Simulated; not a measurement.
# Bands of SiC along high-symmetry lines, by element

Moissanite 3C (SiC), cubic, space group F4̄3m (No. 216); a = 4.358 Å. An LDA calculation by the program (a plane-wave cutoff of 420 eV and 16 × 16 × 16 k-points). The size of the dots shows how much of each state lies on each element, as shares of the weight projected on atoms.

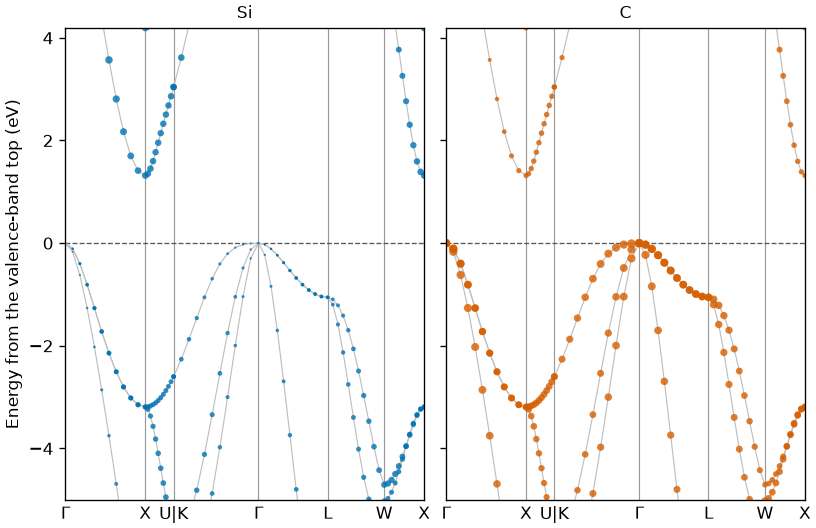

At the valence-band top, at Γ, 95 % of the weight lies on C and 5 % on Si. At the conduction-band bottom, at X, 61 % of the weight lies on Si and 39 % on C. Along this path the valence-band top lies at Γ and the conduction-band bottom at X. That makes an indirect gap of 1.32 eV. Vertical transitions start at 4.51 eV, at X. Gaps from LDA tend to fall short of measured ones, often by a third or more.

Run time: 3.8 s on 4 threads of Arm Neoverse V1, shared host (SCF, bands and DOS, LDA, SiC, 2 atoms, k-mesh 16×16×16, cutoff 420 eV, dense mesh 22×22×22).
